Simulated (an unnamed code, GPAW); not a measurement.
# Energy-loss spectra of SrGe2N2 (model structure) at finite momentum

What would EELS show for SrGe2N2 (model structure) at finite q? The structure is a model built here, which may or may not match a known phase. The cell is first relaxed with the unnamed code.

Method: DFT, revPBE, plane-wave PAW (GPAW data sets), scalar-relativistic, RPA, finite momentum transfer, in GPAW 26.7.0.

### 1. The starting structure

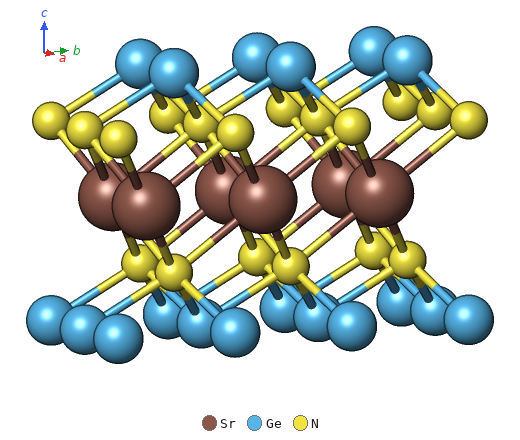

The cell as given, from the side, with the c axis up (strontium brown, germanium blue, nitrogen yellow). 2×3×1 cells are drawn. Bonds to atoms that aren't drawn are left out. Some periodic images of atoms are drawn too.

The cell holds 5 atoms: 1 Sr, 2 Ge and 2 N. Its edges and angles: a = 3.316 Å, b = 3.316 Å, c = 34.551 Å, α = 90.0°, β = 90.0°, γ = 120.0°. All Pb replaced by Ge in a single layer of SrPb2N2. Vacuum lies along c. The height across the vacuum is the one that the program set for its solve, not the one typed.

As a file:

```cif
data_structure
_symmetry_space_group_name_H-M 'P 1'
_symmetry_Int_Tables_number 1
_cell_length_a 3.3159
_cell_length_b 3.3159
_cell_length_c 34.5505
_cell_angle_alpha 90.000
_cell_angle_beta 90.000
_cell_angle_gamma 120.000
_cell_volume 328.99
loop_
_atom_site_label
_atom_site_type_symbol
_atom_site_fract_x
_atom_site_fract_y
_atom_site_fract_z
_atom_site_occupancy
Sr1 Sr 0.66667 0.33333 0.31559 1
Ge2 Ge 0.00000 0.00000 0.23780 1
Ge3 Ge 0.33333 0.66667 0.39337 1
N4 N 0.00000 0.00000 0.35937 1
N5 N 0.33333 0.66667 0.27180 1
```

### 2. Relaxation

Spectra hang on bond lengths, so the cell is first brought to its minimum.

This step: DFT, revPBE, plane-wave PAW, default files, scalar-relativistic, relaxation (unnamed code).

Input file input.yaml:

```yaml
crystal:
  lattice:
    - [3.31588164, 0.0, 0.0]
    - [-1.65794083, 2.87163774, 0.0]
    - [0.0, 0.0, 21.80736046]
  atoms:
    - { symbol: Sr, position: [0.66666667, 0.33333333, 0.5] }
    - { symbol: Ge, position: [0.0, 0.0, 0.37675559] }
    - { symbol: Ge, position: [0.33333333, 0.66666667, 0.62324441] }
    - { symbol: "N", position: [0.0, 0.0, 0.5693764] }
    - { symbol: "N", position: [0.33333333, 0.66666667, 0.4306236] }
  periodic: [true, true, false]
kpoints:
  mp_grid: { grid: [8, 8, 1] }
scf:
  occupations: { method: fermi_dirac, width: 0.05 }
hamiltonian:
  xc: revpbe
output:
  forces: true
  stress: true
  write_density: true
  write_potential: true
  elf: true
  volumetric_format: npy
relax:
  f_tol: 0.02
  max_steps: 50
  cell: {}
```

Command:

```sh
$ dft run input.yaml --threads 1 --pin off --max-ram 4096MiB --backend cpu --events-out ev --progress --plain --runs-dir out
```

Numbers of over 12 decimals in the logs are rounded to 6 here.

The program printed:

```text
[...]
cell:  # Å, volume = 328.5013 Å³
    - [3.313415, 5.769207147652801e-9, 0]
    - [-1.656707, 2.869501, 0]
    - [0, 0, 34.550541]
  atoms:
    - { symbol: Sr, position: [0.666667, 0.333333, 0.315586] }
    - { symbol: Ge, position: [-8.382965923077884e-18, -2.2333204399096055e-17, 0.233389] }
    - { symbol: Ge, position: [0.333333, 0.666667, 0.397783] }
    - { symbol: N, position: [-5.862052013694861e-18, -2.4854118293273988e-17, 0.366290] }
    - { symbol: N, position: [0.333333, 0.666667, 0.264883] }
[key lines of the parts left out:]
SCF converged after 7 iterations
Free energy (F): -12917.643695 eV
Fermi energy:    -4.653376 eV
P = ½ c Tr σ = 0.0212 N/m
```

Elapsed: 38 s, on 1 thread of Arm Neoverse V2, shared host; peak memory 0.54 GiB.

With the open boundary the program solves in a cell lengthened to 34.6 Å along the normal; volumes below are of that cell.

Step by step:

| step | energy less that of the first step (eV) | largest force component (eV/Å) | volume (Å³) |
| --- | --- | --- | --- |
| 1 | 0.0000 | 2.0884 | 328.99 |
| 2 | -0.4051 | 0.2829 | 334.49 |
| 3 | -0.3714 | 0.7830 | 322.88 |
| 4 | -0.4289 | 0.0027 | 328.92 |
| 5 | -0.4291 | 0.0042 | 328.50 |
| 6* | -0.4290 | 0.0042 | 328.50 |

Relaxation steps marked * repeat the geometry before them on a plane-wave basis chosen anew for their cell, so energy and pressure can jump there. Relaxation step 3 was tried and not accepted.

Forces are held to the 12 operations that the run works with; a distortion that breaks them can't arise in this run.

| cell as run | before | after | change |
| --- | --- | --- | --- |
| a (Å) | 3.316 | 3.313 | -0.1 % |
| b (Å) | 3.316 | 3.313 | -0.1 % |

The atoms that moved most (Å, along periodic axes as changes of fractional coordinates times the final cell, across vacuum about the mean position):

| atom | dx | dy | dz | length |
| --- | --- | --- | --- | --- |
| N4 | 0.000 | 0.000 | 0.239 | 0.239 |
| N5 | 0.000 | 0.000 | -0.239 | 0.239 |
| Ge2 | 0.000 | 0.000 | -0.152 | 0.152 |
| Ge3 | 0.000 | 0.000 | 0.152 | 0.152 |

Final coordinates:

```xyz
5
Lattice="3.3134 0.0000 0.0000 -1.6567 2.8695 0.0000 0.0000 0.0000 34.5505" Properties=species:S:1:pos:R:3
Sr    1.6567    0.9565   10.9037
Ge    0.0000    0.0000    8.0637
Ge    0.0000    1.9130   13.7436
N     0.0000    0.0000   12.6555
N     0.0000    1.9130    9.1519
```

The relaxation ends with a largest force component of 0.0042 eV/Å.

### 3. Ground state

The self-consistent density comes first; it also tells whether there is a gap, which decides the occupations and the need for a Drude term.

This step: DFT, revPBE, plane-wave PAW (GPAW data sets), scalar-relativistic, ground state (GPAW 26.7.0).

The cell differs from the one that the last finished run ended in (c 34.551 → 21.807 Å).

Input file gs.py:

```python
from ase import Atoms
from ase.dft.bandgap import bandgap
from gpaw import GPAW, PW, FermiDirac

atoms = Atoms(['Sr', 'Ge', 'Ge', 'N', 'N'],
              cell=[[3.31341462, 0.00000001, 0.00000000],
                    [-1.65670731, 2.86950123, 0.00000000],
                    [0.00000000, 0.00000000, 21.80736046]],
              scaled_positions=[[0.66666667, 0.33333333, 0.50000000],
                                [1.00000000, 1.00000000, 0.36977088],
                                [0.33333333, 0.66666667, 0.63022912],
                                [1.00000000, 1.00000000, 0.58033182],
                                [0.33333333, 0.66666667, 0.41966818]],
              pbc=[True, True, False])
atoms.calc = GPAW(mode=PW(400), xc='revPBE', kpts={'size': (8, 8, 1), 'gamma': True},
                  occupations=FermiDirac(0.05), maxiter=150, txt='gs.txt')
print('energy (eV)', atoms.get_potential_energy())
print('Fermi level (eV)', atoms.calc.get_fermi_level())
print('valence electrons', atoms.calc.get_number_of_electrons())
print('gap (eV)', bandgap(atoms.calc, output=None)[0])
print('direct gap (eV)', bandgap(atoms.calc, direct=True, output=None)[0])
atoms.calc.write('gs.gpw')
```

Command:

```sh
$ OMP_NUM_THREADS=1 python gs.py
```

The program printed:

```text
__  _  _
 | _ |_)|_||  |
 |__||  | ||/\| - 26.7.0

Versions:
  Python: 3.12.14
  ASE:    3.29.0
  Numpy:  2.5.5
  Scipy:  1.18.1
  Libxc:  7.0.0

Input parameters:
  mode=PW(ecut=400.0),
  kpts=MonkhorstPack(size=(8, 8, 1), gamma=True),
  maxiter=150,
  occupations=Occupations(name='fermi-dirac', width=0.05, fixmagmom=False),
  xc=XC(name='revPBE')

Diagonalizing LCAO Hamiltonian
Converting LCAO to pw mode

        Ge
[...]
|         19 |         4.847 |     0.000 |
|         20 |         4.848 |     0.000 |

Gap: 1.570 eV
Transition (v -> c):
  (s=0, k=0, n=13, [0.00, 0.00, 0.00]) -> (s=0, k=33, n=14, [0.50, 0.50, 0.00])
Direct/indirect transitions are different
Direct gap: 1.695 eV
Transition at: (s=0, k=0, n=13, [0.00, 0.00, 0.00])
vacuum-level: 4.856  # V

--- standard output ---
energy (eV) -22.827867
Fermi level (eV) 0.149191
valence electrons 28.0
gap (eV) 1.570079
direct gap (eV) 1.695220
[key lines of the parts left out:]
Converged in 12 steps
Free energy:     -22.827867
dipole moment: (10.072436, 16.293436, 0.001402)  # |e|*Ang
```

This step gave:

| Quantity | Value |
| --- | --- |
| energy | -22.83 eV |
| Fermi energy | 0.1492 eV |
| gap on the k-mesh | 1.570 eV |
| direct gap on the mesh | 1.695 eV |
| electrons | 28 |

There is a gap, 1.57 eV on this mesh (points off the mesh can give less).

### 4. Bands for the response

At the fixed density, many empty bands are solved on the mesh of the response, since the spectrum sums over them.

This step: DFT, revPBE, plane-wave PAW (GPAW data sets), scalar-relativistic, bands at fixed density (GPAW 26.7.0).

Input file nscf.py:

```python
from ase.dft.bandgap import bandgap
from gpaw import GPAW, FermiDirac

calc = GPAW('gs.gpw').fixed_density(kpts={'size': (14, 14, 1), 'gamma': True}, nbands=64, convergence={'bands': 58},
                                    occupations=FermiDirac(0.001), txt='nscf.txt')
print('gap (eV)', bandgap(calc, output=None)[0])
print('direct gap (eV)', bandgap(calc, direct=True, output=None)[0])
print('top band over the Fermi level (eV)', min(calc.get_eigenvalues(kpt=k)[57] for k in range(len(calc.get_ibz_k_points()))) - calc.get_fermi_level())
calc.write('full.gpw', mode='all')
```

Command:

```sh
$ OMP_NUM_THREADS=1 python nscf.py
```

The program printed:

```text
Diagonalizing LCAO Hamiltonian
Converting LCAO to pw mode
convergence criteria:
- Maximum integral of absolute [eigenst]ate change: 4e-08 eV^2 / valence electron
maximum number of iterations: 150

SCF iterations
|iter     |      energy | eigst |  dens |
|iter:   1||             | +3.47 |       |
|iter:   2||             | +2.17 |       |
|iter:   3||             | +1.06 |       |
[...]
|iter:  18||             | -7.28 |       |
|iter:  19||             | -7.32 |       |
|iter:  20||             | -7.43c|       |
SCF steps: 20
  __  _  _
 | _ |_)|_||  |
 |__||  | ||/\| - 26.7.0

Versions:
  Python: 3.12.14
  ASE:    3.29.0
  Numpy:  2.5.5
  Scipy:  1.18.1
  Libxc:  7.0.0

Input parameters:
  mode=PW(ecut=400.0),
  convergence={'bands': 58},
  gpts=array([ 16,  16, 105]),
  kpts=MonkhorstPack(size=(14, 14, 1), gamma=True),
  maxiter=150,
  nbands=64,
  occupations=Occupations(name='fermi-dirac', width=0.001, fixmagmom=False),
  parallel={},
  xc=XC(name='revPBE')

--- standard output ---
gap (eV) 1.570079
direct gap (eV) 1.695220
top band over the Fermi level (eV) 19.111071
```

### 5. Loss at finite momentum

The inverse dielectric function at finite momentum is what electrons and inelastic X-rays measure.

This step: DFT, revPBE, plane-wave PAW (GPAW data sets), scalar-relativistic, RPA, finite momentum transfer (GPAW 26.7.0).

Input file eels.py:

```python
import numpy as np
from gpaw.response.df import DielectricFunction

df = DielectricFunction('full.gpw', frequencies={'type': 'nonlinear', 'domega0': 0.03, 'omega2': 8},
                        ecut=50,
                        eta=0.2,
                        nbands=58,
                        truncation='2D',
                        txt='df.txt')
for i, q_c in enumerate([[0.0000000000, 0.0714285714, 0.0000000000], [0.0000000000, 0.1428571429, 0.0000000000], [0.0000000000, 0.3571428571, 0.0000000000], [0.0000000000, 0.5000000000, 0.0000000000], [0.0000000000, 0.7142857143, 0.0000000000], [0.0000000000, 1.0000000000, 0.0000000000]]):
    df.get_eels_spectrum(xc='RPA', q_c=np.array(q_c), filename=f'eels_{i}.csv')
```

Command:

```sh
$ OMP_NUM_THREADS=1 python eels.py
```

The program printed:

```text
Using integrator: PointIntegrator
NonLinearFrequencyDescriptor(from 0.000 to 57.067 eV, 482 points)
Nonperiodic BCs:  [False False  True]
Using integrator: PointIntegrator
NonLinearFrequencyDescriptor(from 0.000 to 57.067 eV, 482 points)
Nonperiodic BCs:  [False False  True]

Calculating chi0 body with:
    Ground state adapter containing:
    Number of spins: 1
    Number of kpoints: 196
    Number of irreducible kpoints: 100
    Number of completely occupied states: 14
    Number of partially occupied states: 14

    Linear response parametrization:
    q_c: [0.0, 0.0714285714, 0.0]
    Number of frequency points: 482
    Planewave cutoff: 50.0
    Number of bands: 58
    Number of planewaves: 145
    Broadening (eta): 0.2

Integrating chi0 body.

Symmetries of q_c:
    Direct symmetries (Uq -> q): 1
    Indirect symmetries (TUq -> q): 0
In total 1 allowed symmetries.

  ( 1  0  0)
  ( 0  1  0)
  ( 0  0  1)

196 groups of equivalent kpoints. 0.0% reduction.

Integral kind: spectral function
```

Read-outs, printed or worked out from the files:

| Quantity | Value |
| --- | --- |
| centre of weight of the strongest loss peak in the window | 11.03 eV |

The loss function −Im 1/ε(q,E) has structure finer than the step of the table below, so its rows give means over 2.5 eV, whole bins alone (the curve runs from 0 to 19.1 eV). Peaks (eV: height): q = 0.16 Å⁻¹ 10.95: 1.70; q = 0.31 Å⁻¹ 11.33: 0.891; q = 1.09 Å⁻¹ 11.25: 0.238; q = 1.56 Å⁻¹ 6.99: 0.0934, 14.22: 0.219.

The momentum lies along (0.00, 1.00, 0.00); shown as far as the bands summed reach, 19 eV; for a sheet the height is as the program scales it; sum at mesh points, not converged in k. Loss function −Im 1/ε(q,E) against energy loss; means over each step:

| energy loss (eV) | q = 0.16 Å⁻¹ | q = 0.31 Å⁻¹ | q = 0.78 Å⁻¹ | q = 1.09 Å⁻¹ | q = 1.56 Å⁻¹ |
| --- | --- | --- | --- | --- | --- |
| 2.5 | 0.0432 | 0.0281 | 0.0207 | 0.0162 | 0.0129 |
| 5.0 | 0.218 | 0.112 | 0.0642 | 0.0591 | 0.0406 |
| 7.5 | 0.519 | 0.261 | 0.141 | 0.107 | 0.0704 |
| 10.0 | 1.17 | 0.549 | 0.228 | 0.159 | 0.106 |
| 12.5 | 0.989 | 0.773 | 0.307 | 0.204 | 0.132 |
| 15.0 | 0.638 | 0.630 | 0.363 | 0.261 | 0.175 |
| 17.5 | 0.445 | 0.549 | 0.411 | 0.283 | 0.183 |

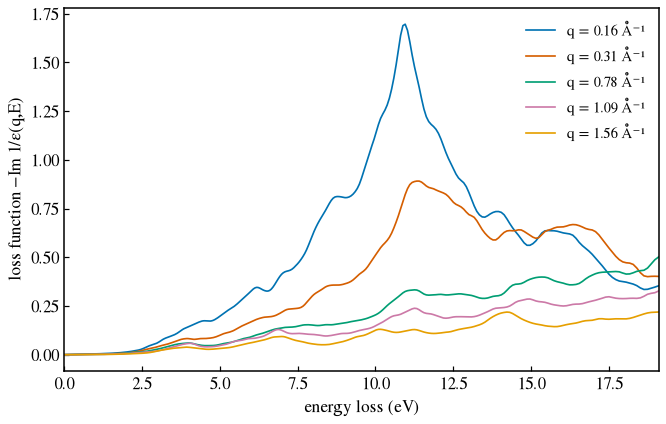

Loss function −Im 1/ε(q,E) against energy loss.

### 6. What came out

```yaml
centre_of_weight_of_the_strongest_loss_peak_in_the_window: 11.0 eV
```

What this shows: At q = 0.16 Å⁻¹ the loss function has distinct maxima near 10.9 eV and 15.6 eV. Heights and fine structure depend on the k-mesh and the broadening typed. The window ends at 19 eV, and stronger loss can lie above it. Excitons are missing, and the revPBE gap shifts the onset of loss.

[Machine, clock and banner lines and Python warnings are left out of the logs.]

[Logs are printed without paths, hosts, clocks, repeated set-up lines and the standing remarks that a program may print on its own settings, such as how far it seeks lower states.]

[Hosts, paths, dates, database ids (printed as entryN), source tags and the programs' standing remarks are cut or masked in the printed files.]
